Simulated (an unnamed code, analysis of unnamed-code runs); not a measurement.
# Al2HgS4 (Fd-3m), nudged elastic band: S_i by the interstitialcy path (q = 0)

Aim: the barrier of one jump in Al2HgS4 (Fd-3m) at charge 0: S_i by the interstitialcy path. The model is a cell of 56 host atoms with 1 S put in; S is the atom that moves.

Main program and level: unnamed code; plane-wave PAW DFT, PBEsol; nudged elastic band between two relaxed defect structures.

### 1. The starting structure

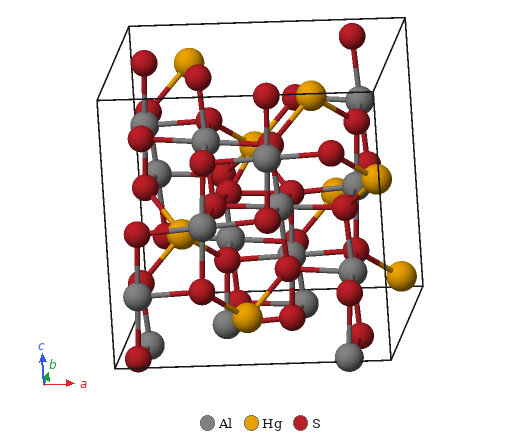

The cell as given, slightly off an axis (aluminium grey, mercury orange, sulfur red).

The cell holds 57 atoms: 16 Al, 8 Hg and 33 S. Its edges and angles: a = 10.268 Å, b = 10.268 Å, c = 10.268 Å, α = 90.0°, β = 90.0°, γ = 90.0°. It derives from Al2HgS4 (space group Fd-3m). Nearest the centre at fractional (0.779, 0.596, 0.617): S28 at 1.15 Å, S57 at 1.15 Å, Hg20 at 2.11 Å, Al11 at 2.48 Å, Al8 at 2.69 Å, S47 at 2.82 Å, S52 at 3.04 Å, Hg24 at 3.26 Å.

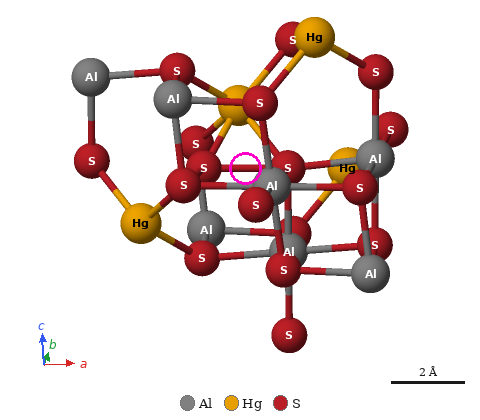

The atoms within 5 Å of the centre. A ring marks the middle of the ideal hop wherever no atom is near it.

The cell's shortest repeat is 10.3 Å.

### 2. Relaxation of the start point, charge 0

A barrier is counted from a minimum, so both ends are relaxed first. Small random displacements break the symmetry of the ideal sites, so that the defect can distort if it gains by it.

Contents of q0.start/input.yaml:

```yaml
crystal:
  lattice:
    - [10.26848269, 0.0, 0.0]
    - [0.0, 10.26848269, 0.0]
    - [0.0, 0.0, 10.26848269]
  atoms:
    - { symbol: Al, position: [0.125, 0.375, 0.375] }
    - { symbol: Al, position: [0.125, 0.875, 0.875] }
    - { symbol: Al, position: [0.625, 0.375, 0.875] }
    - { symbol: Al, position: [0.625, 0.875, 0.375] }
    - { symbol: Al, position: [0.375, 0.125, 0.375] }
    - { symbol: Al, position: [0.375, 0.625, 0.875] }
    - { symbol: Al, position: [0.875, 0.125, 0.875] }
    - { symbol: Al, position: [0.875, 0.625, 0.375] }
    - { symbol: Al, position: [0.375, 0.375, 0.125] }
    - { symbol: Al, position: [0.375, 0.875, 0.625] }
    - { symbol: Al, position: [0.875, 0.375, 0.625] }
    - { symbol: Al, position: [0.875, 0.875, 0.125] }
    - { symbol: Al, position: [0.125, 0.125, 0.125] }
    - { symbol: Al, position: [0.125, 0.625, 0.625] }
    - { symbol: Al, position: [0.625, 0.125, 0.625] }
    - { symbol: Al, position: [0.625, 0.625, 0.125] }
    - { symbol: Hg, position: [0.25, 0.25, 0.75] }
    - { symbol: Hg, position: [0.25, 0.75, 0.25] }
    - { symbol: Hg, position: [0.75, 0.25, 0.25] }
    - { symbol: Hg, position: [0.75, 0.75, 0.75] }
    - { symbol: Hg, position: [0.0, 0.0, 0.5] }
    - { symbol: Hg, position: [0.0, 0.5, 0.0] }
    - { symbol: Hg, position: [0.5, 0.0, 0.0] }
    - { symbol: Hg, position: [0.5, 0.5, 0.5] }
    - { symbol: S, position: [0.38972274, 0.11027726, 0.61027726] }
    - { symbol: S, position: [0.38972274, 0.61027726, 0.11027726] }
    - { symbol: S, position: [0.88972274, 0.11027726, 0.11027726] }
    - { symbol: S, position: [0.88972274, 0.61027726, 0.61027726] }
    - { symbol: S, position: [0.11027726, 0.38972274, 0.61027726] }
    - { symbol: S, position: [0.11027726, 0.88972274, 0.11027726] }
    - { symbol: S, position: [0.61027726, 0.38972274, 0.11027726] }
    - { symbol: S, position: [0.61027726, 0.88972274, 0.61027726] }
    - { symbol: S, position: [0.11027726, 0.11027726, 0.88972274] }
    - { symbol: S, position: [0.11027726, 0.61027726, 0.38972274] }
    - { symbol: S, position: [0.61027726, 0.11027726, 0.38972274] }
    - { symbol: S, position: [0.61027726, 0.61027726, 0.88972274] }
    - { symbol: S, position: [0.38972274, 0.38972274, 0.88972274] }
    - { symbol: S, position: [0.38972274, 0.88972274, 0.38972274] }
    - { symbol: S, position: [0.88972274, 0.38972274, 0.38972274] }
    - { symbol: S, position: [0.88972274, 0.88972274, 0.88972274] }
    - { symbol: S, position: [0.36027726, 0.13972274, 0.13972274] }
    - { symbol: S, position: [0.36027726, 0.63972274, 0.63972274] }
    - { symbol: S, position: [0.86027726, 0.13972274, 0.63972274] }
    - { symbol: S, position: [0.86027726, 0.63972274, 0.13972274] }
    - { symbol: S, position: [0.13972274, 0.36027726, 0.13972274] }
    - { symbol: S, position: [0.13972274, 0.86027726, 0.63972274] }
    - { symbol: S, position: [0.63972274, 0.36027726, 0.63972274] }
    - { symbol: S, position: [0.63972274, 0.86027726, 0.13972274] }
    - { symbol: S, position: [0.13972274, 0.13972274, 0.36027726] }
    - { symbol: S, position: [0.13972274, 0.63972274, 0.86027726] }
    - { symbol: S, position: [0.63972274, 0.13972274, 0.86027726] }
    - { symbol: S, position: [0.63972274, 0.63972274, 0.36027726] }
    - { symbol: S, position: [0.36027726, 0.36027726, 0.36027726] }
    - { symbol: S, position: [0.36027726, 0.86027726, 0.86027726] }
    - { symbol: S, position: [0.86027726, 0.36027726, 0.86027726] }
    - { symbol: S, position: [0.86027726, 0.86027726, 0.36027726] }
    - { symbol: S, position: [0.66762, 0.58238, 0.625] }
basis:
  ecutwfc: 420
  xc_grid: 2
hamiltonian:
  xc: pbesol
kpoints:
  mp_grid: { grid: [1, 1, 1], shift: [0.25, 0.25, 0.25] }
scf:
  occupations: { method: fixed }
  max_iter: 120
output:
  forces: true
relax:
  f_tol: 0.02
  max_steps: 70
  random_displacement: { amplitude: 0.03, seed: 5464 }
```

Launch:

```console
$ dft run input.yaml --threads 32 --pin off --max-ram 84787MiB --backend cuda --events-out ev --progress --plain --runs-dir out --max-vram 78GiB
```

Numbers of over 12 decimals in the logs are rounded to 6 here.

The program printed:

```text
[... repeated set-up lines and file paths are left out, and long positions are rounded to six places ...]
The last accepted step is kept in <dir> (removed where the run ends without a failure and the disk answers)
Engine: dft, aarch64-unknown-linux-gnu
Pseudopotentials: kind: paw
Pseudopotential: Al, paw, valence charge 3, recommended cutoff 420 eV (normal), Al.paw
Pseudopotential: Hg, paw, valence charge 20, recommended cutoff 420 eV (normal), Hg.paw
Pseudopotential: S, paw, valence charge 6, recommended cutoff 420 eV (normal), S.paw
Functional definition: PBEsol
  exchange = pbesol_x
  correlation = pbesol_c
[...]
Crystal: 57 atoms, lattice volume = 1082.727 Å³
Basis set: ecut = 420 eV, 21247 PW (Γ), exchange–correlation on 144×144×144 points (8 copies of the dense FFT grid, shifted against one another)
Bands: 260, of which v1, the nominal top of the filled ones, is band 203 counted from 1 (202 counted from 0)
Symmetry: 1 space group operations
k-points: 1
Non-local potential: Al, projectors of the file, l = 0: 2, l = 1: 2, l = 2: 1
Non-local potential: Hg, projectors of the file, l = 0: 3, l = 1: 2, l = 2: 2, l = 3: 1
Non-local potential: S, projectors of the file, l = 0: 2, l = 1: 2, l = 2: 2
PAW form: soft (Blöchl's): semilocal exchange-correlation on the pseudo side does not see the compensation charge
PAW frozen core: Al, regenerated for the run's functional, and the local potential with it (the file was generated under x = pbe(κ = 0.804, μ = 0.219515), c = pbe(β = 0.066725))
PAW frozen core: Hg, regenerated for the run's functional, and the local potential with it (the file was generated under x = pbe(κ = 0.804, μ = 0.219515), c = pbe(β = 0.066725))
PAW frozen core: S, regenerated for the run's functional, and the local potential with it (the file was generated under x = pbe(κ = 0.804, μ = 0.219515), c = pbe(β = 0.066725))
PAW one-centre angular grid: Al, 110 points (default); XC on 64 Gauss nodes
PAW one-centre angular grid: Hg, 590 points (default); XC on 64 Gauss nodes
PAW one-centre angular grid: S, 110 points (default); XC on 64 Gauss nodes
Initial density: superposition of atomic densities (neutral atoms: chi_scale 0, normalization atom), corrected by the library's trained network
Initial wavefunctions: pseudopotential atomic-orbital guess
[...]
Functional: x = pbesol(κ = 0.804, μ = 0.123457), c = pbesol(β = 0.046)
SCF iter   1: F=—  HF=-146981.970131 eV  |F-HF|=—  |Δ(HF+E_count)|=         —  Δρ=6.04e-3  dr2=5.46e-1  ethr=1.77e-3  ⟨swp⟩=5.0  Hψ=951  notcnv=0  defer=55
preconditioner: auto → Resta (q_TF=auto, 2.317 Å⁻¹)  ε∞=5.0  [insulator: Δε(μ)=0.425 eV  Ē_g=10.377 eV  n_scr=250 (ndim 8)  ℏωp=20.9 eV  f_vac=0.000  ε∞_Penn≈5.0]
SCF iter   2: F=—  HF=-146981.827339 eV  |F-HF|=—  |Δ(HF+E_count)|=   1.43e-1  Δρ=2.77e-3  dr2=1.03e-1  ethr=1.35e-4  ⟨swp⟩=2.0  Hψ=444  notcnv=0  defer=55
[...]
SCF iter   7: F=-146981.808080 eV  HF=-146981.808083 eV  |F-HF|=2.52e-6  |Δ(HF+E_count)|=   2.34e-7  Δρ=1.50e-5  dr2=5.40e-6  ethr=2.46e-9  ⟨swp⟩=2.0  Hψ=815  notcnv=0
SCF 1 converged in 7 iterations: F = -146981.808080 eV  dr2 = 5.40e-6
  greatest PAW one-centre occupation: 1.000 electrons in one spin orbital (limit 2), on the Hg atom at site 19 (counted from 0), in its partial waves of l = 0
relax step   1: F+E_penalty+E_count = -146981.80808031 eV  Δ(F+E_penalty+E_count) = +0.000e0 eV  max|allowed force component| = 2.820e0 eV/Å  Δτ_max = 0.0000 Å  (7 SCF iters, dr2 threshold 1.00e-5 eV, accepted)
[... the SCF cycles and remarks between the steps are left out from here to the last step ...]
relax step   2: F+E_penalty+E_count = -146983.32350876 eV  Δ(F+E_penalty+E_count) = -1.515e0 eV  max|allowed force component| = 9.286e-1 eV/Å  Δτ_max = 0.1663 Å  (6 SCF iters, dr2 threshold 1.00e-4 eV, accepted)
relax step   3: F+E_penalty+E_count = -146983.79154905 eV  Δ(F+E_penalty+E_count) = -4.680e-1 eV  max|allowed force component| = 1.333e0 eV/Å  Δτ_max = 0.2000 Å  (5 SCF iters, dr2 threshold 5.39e-5 eV, accepted)
relax step   4: F+E_penalty+E_count = -146984.24235047 eV  Δ(F+E_penalty+E_count) = -4.508e-1 eV  max|allowed force component| = 1.200e0 eV/Å  Δτ_max = 0.1947 Å  (5 SCF iters, dr2 threshold 1.00e-4 eV, accepted)
relax step   5: F+E_penalty+E_count = -146984.63955289 eV  Δ(F+E_penalty+E_count) = -3.972e-1 eV  max|allowed force component| = 8.451e-1 eV/Å  Δτ_max = 0.1959 Å  (4 SCF iters, dr2 threshold 1.00e-4 eV, accepted)
relax step   6: F+E_penalty+E_count = -146984.98362306 eV  Δ(F+E_penalty+E_count) = -3.441e-1 eV  max|allowed force component| = 9.315e-1 eV/Å  Δτ_max = 0.2000 Å  (4 SCF iters, dr2 threshold 1.00e-4 eV, accepted)
relax step   7: F+E_penalty+E_count = -146985.37476735 eV  Δ(F+E_penalty+E_count) = -3.911e-1 eV  max|allowed force component| = 7.034e-1 eV/Å  Δτ_max = 0.1961 Å  (4 SCF iters, dr2 threshold 1.00e-4 eV, accepted)
relax step   8: F+E_penalty+E_count = -146985.78806092 eV  Δ(F+E_penalty+E_count) = -4.133e-1 eV  max|allowed force component| = 5.927e-1 eV/Å  Δτ_max = 0.2000 Å  (4 SCF iters, dr2 threshold 1.00e-4 eV, accepted)
relax step   9: F+E_penalty+E_count = -146985.90080318 eV  Δ(F+E_penalty+E_count) = -1.127e-1 eV  max|allowed force component| = 2.316e-1 eV/Å  Δτ_max = 0.1946 Å  (4 SCF iters, dr2 threshold 1.00e-4 eV, accepted)
relax step  10: F+E_penalty+E_count = -146985.91837431 eV  Δ(F+E_penalty+E_count) = -1.757e-2 eV  max|allowed force component| = 1.354e-1 eV/Å  Δτ_max = 0.1147 Å  (5 SCF iters, dr2 threshold 8.19e-6 eV, accepted)
relax step  11: F+E_penalty+E_count = -146985.92699256 eV  Δ(F+E_penalty+E_count) = -8.618e-3 eV  max|allowed force component| = 6.405e-2 eV/Å  Δτ_max = 0.0436 Å  (5 SCF iters, dr2 threshold 2.80e-6 eV, accepted)
relax step  12: F+E_penalty+E_count = -146985.92853202 eV  Δ(F+E_penalty+E_count) = -1.539e-3 eV  max|allowed force component| = 3.040e-2 eV/Å  Δτ_max = 0.0201 Å  (5 SCF iters, dr2 threshold 9.18e-7 eV, accepted)
[...]
relax step  13: F+E_penalty+E_count = -146985.93021973 eV  Δ(F+E_penalty+E_count) = -1.688e-3 eV  max|allowed force component| = 8.944e-3 eV/Å  Δτ_max = 0.0108 Å  (5 SCF iters, accepted)
[...]
atoms:
    - { symbol: Al, position: [0.129680, 0.377338, 0.371638] }
    - { symbol: Al, position: [0.124924, 0.876515, 0.873796] }
    - { symbol: Al, position: [0.617426, 0.365843, 0.889891] }
    - { symbol: Al, position: [0.631017, 0.882793, 0.372014] }
    - { symbol: Al, position: [0.374114, 0.118785, 0.379399] }
    - { symbol: Al, position: [0.374830, 0.623320, 0.884076] }
    - { symbol: Al, position: [0.873198, 0.127955, 0.875966] }
    - { symbol: Al, position: [0.890000, 0.632471, 0.371090] }
    - { symbol: Al, position: [0.372837, 0.375864, 0.131489] }
    - { symbol: Al, position: [0.375554, 0.872865, 0.627250] }
    - { symbol: Al, position: [0.892058, 0.386122, 0.621448] }
    - { symbol: Al, position: [0.876428, 0.881217, 0.121683] }
    - { symbol: Al, position: [0.124137, 0.129363, 0.126787] }
    - { symbol: Al, position: [0.134075, 0.632934, 0.624155] }
    - { symbol: Al, position: [0.620298, 0.114598, 0.633857] }
    - { symbol: Al, position: [0.630660, 0.630650, 0.121115] }
    - { symbol: Hg, position: [0.252266, 0.250099, 0.755437] }
    - { symbol: Hg, position: [0.253288, 0.761612, 0.245472] }
    - { symbol: Hg, position: [0.755501, 0.254681, 0.261471] }
    - { symbol: Hg, position: [0.754469, 0.744394, 0.753619] }
    - { symbol: Hg, position: [-0.006192, 0.006351, 0.505228] }
    - { symbol: Hg, position: [-0.005077, 0.496674, -0.007312] }
    - { symbol: Hg, position: [0.490847, -0.004194, 0.004068] }
    - { symbol: Hg, position: [0.469993, 0.540988, 0.454695] }
    - { symbol: S, position: [0.382478, 0.100158, 0.614346] }
    - { symbol: S, position: [0.393481, 0.613093, 0.115967] }
    - { symbol: S, position: [0.889400, 0.115820, 0.111465] }
    - { symbol: S, position: [0.908355, 0.627028, 0.605394] }
    - { symbol: S, position: [0.120775, 0.393368, 0.610224] }
    - { symbol: S, position: [0.110798, 0.893936, 0.108277] }
    - { symbol: S, position: [0.611109, 0.391048, 0.119368] }
    - { symbol: S, position: [0.613447, 0.884279, 0.610636] }
    - { symbol: S, position: [0.107845, 0.112309, 0.890475] }
    - { symbol: S, position: [0.122540, 0.614650, 0.387280] }
    - { symbol: S, position: [0.609763, 0.114644, 0.395224] }
    - { symbol: S, position: [0.609628, 0.605638, 0.889521] }
    - { symbol: S, position: [0.381063, 0.389150, 0.905032] }
    - { symbol: S, position: [0.395393, 0.888585, 0.391425] }
    - { symbol: S, position: [0.903958, 0.397872, 0.384149] }
    - { symbol: S, position: [0.891431, 0.892844, 0.888036] }
    - { symbol: S, position: [0.359522, 0.139819, 0.145064] }
    - { symbol: S, position: [0.364522, 0.641455, 0.643215] }
    - { symbol: S, position: [0.853076, 0.151840, 0.639249] }
    - { symbol: S, position: [0.867067, 0.645150, 0.136705] }
    - { symbol: S, position: [0.138961, 0.364465, 0.138660] }
    - { symbol: S, position: [0.141168, 0.867166, 0.640263] }
    - { symbol: S, position: [0.561295, 0.334071, 0.670511] }
    - { symbol: S, position: [0.642889, 0.866534, 0.137031] }
    - { symbol: S, position: [0.140546, 0.140930, 0.363126] }
    - { symbol: S, position: [0.141546, 0.640784, 0.861458] }
    - { symbol: S, position: [0.639754, 0.130546, 0.871335] }
    - { symbol: S, position: [0.648802, 0.653657, 0.351045] }
    - { symbol: S, position: [0.359869, 0.356451, 0.362204] }
    - { symbol: S, position: [0.359141, 0.856983, 0.861643] }
    - { symbol: S, position: [0.851693, 0.362081, 0.854444] }
    - { symbol: S, position: [0.865623, 0.866319, 0.356668] }
    - { symbol: S, position: [0.684656, 0.460142, 0.585554] }
```

Elapsed: 5.8 s, on 1 × NVIDIA GB200 with 32 threads of Arm Neoverse V2, shared host; peak memory 1.3 GiB; 26 s of CPU time.

The steps of the relaxation:

```csv
step,energy less that of the first step (eV),largest force component (eV/Å)
1,0.0000,2.8202
3,-1.9835,1.3328
5,-2.8315,0.8451
7,-3.5667,0.7034
9,-4.0927,0.2316
11,-4.1189,0.0640
13,-4.1221,0.0089
```

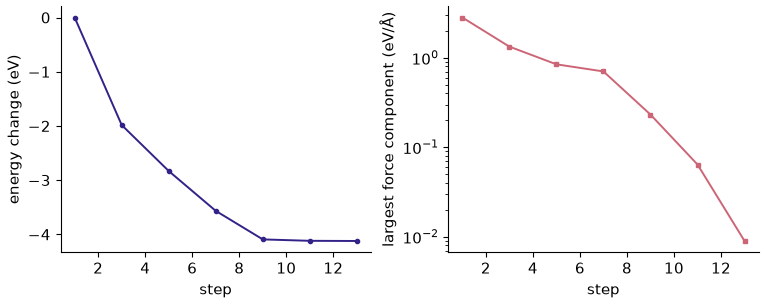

Energy and largest force along the relaxation.

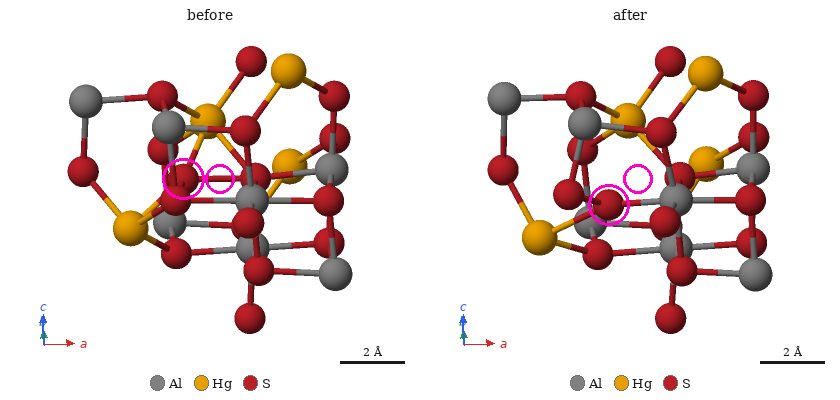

Before and after: the atoms that start within 5 Å of the centre. S57, which moves most, is ringed if it is among them. A ring with no atom in it marks the middle of the ideal hop.

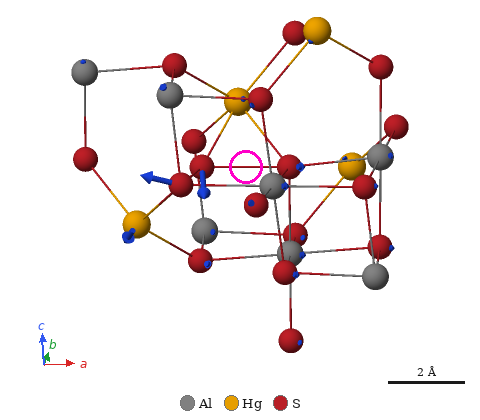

Displacements in the relaxation from the typed sites near the centre, scaled, the mean shift taken out; the longest in the cell stands for 1.33 Å. A ring marks the middle of the ideal hop wherever no atom is near it.

The atoms that moved most (Å, from the sites as typed, ahead of the random displacement, the mean shift of all atoms taken out):

```csv
atom,dx,dy,dz,length
S57,0.173,-1.257,-0.408,1.333
S47,-0.807,-0.271,0.313,0.907
Hg24,-0.310,0.419,-0.469,0.701
S28,0.189,0.170,-0.053,0.260
Al11,0.173,0.112,-0.040,0.210
S52,0.091,0.141,-0.098,0.195
Al3,-0.080,-0.096,0.150,0.195
S37,-0.091,-0.008,0.154,0.179
```

Neighbours of S57 at the end:

| atom | distance (Å) |
| --- | --- |
| S47 | 2.010 |
| Al11 | 2.291 |
| Hg24 | 2.712 |
| S28 | 2.873 |
| S39 | 3.124 |
| S52 | 3.144 |
| Al3 | 3.344 |
| S55 | 3.403 |

Among the atoms that came to bonding distance: S47–S57 2.01 Å (from 2.30).

Numbers from this step:

- free energy: -146985.9302 eV
- r.m.s. move of the farther half of the atoms: 0.08236 Å
- largest move from the ideal geometry of this structure, a common shift of the far atoms taken out: 1.359 Å

The relaxation gained 4.122 eV and ended with a largest force component of 0.0089 eV/Å.

(Continued in part 2 of 4.)

[Logs are printed without paths, hosts, clocks, repeated set-up lines and the standing remarks that a program may print on its own settings, such as how far it seeks lower states.]

[Hosts, paths, dates, database ids (printed as entryN), source tags and the programs' standing remarks are cut or masked in the printed files.]
